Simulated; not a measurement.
# Thermal expansion of Cu

Copper (Cu, space group Fm3̄m, No. 225); a = 3.519 Å. Computed with LDA phonons in the quasi-harmonic approximation.

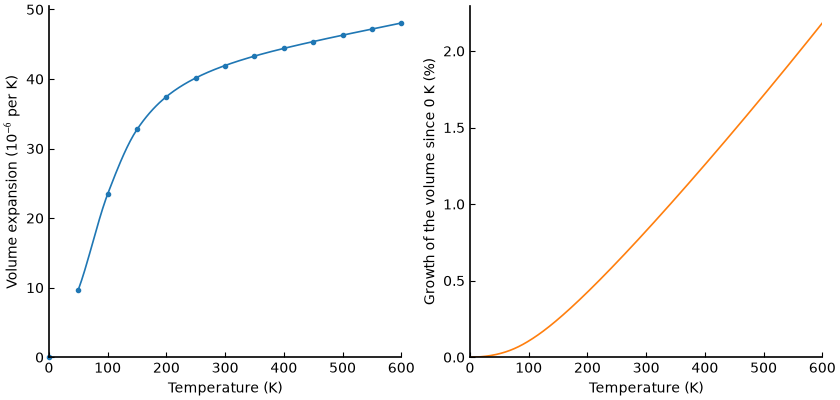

At 300 K the volume grows by 41.9 × 10⁻⁶ per kelvin, which is 14.0 × 10⁻⁶ for a length. From 0 to 600 K the volume grows by 2.18 % in all. These are quasi-harmonic values: phonons at several volumes, no other anharmonic effects.

Measured cost of this study's runs, whether or not they are used above (unnamed code, LDA, Cu, 1 atom), all on 8 threads of Arm Neoverse V1, shared host:

| run | k-mesh | cutoff | q-mesh | wall time |
| --- | --- | --- | --- | --- |
| SCF | 8×8×8 | 420 eV | – | 0.79 s |
| cell relaxation | 10×10×10 | 420 eV | – | 0.91 s |
| cell relaxation | 20×20×20 | 420 eV | – | 1.5 s |
| cell relaxation | 24×24×24 | 420 eV | – | 2 s |
| DFPT phonons and thermal expansion | 24×24×24 | 487.2 eV | 3×3×3 | 8.1 min |
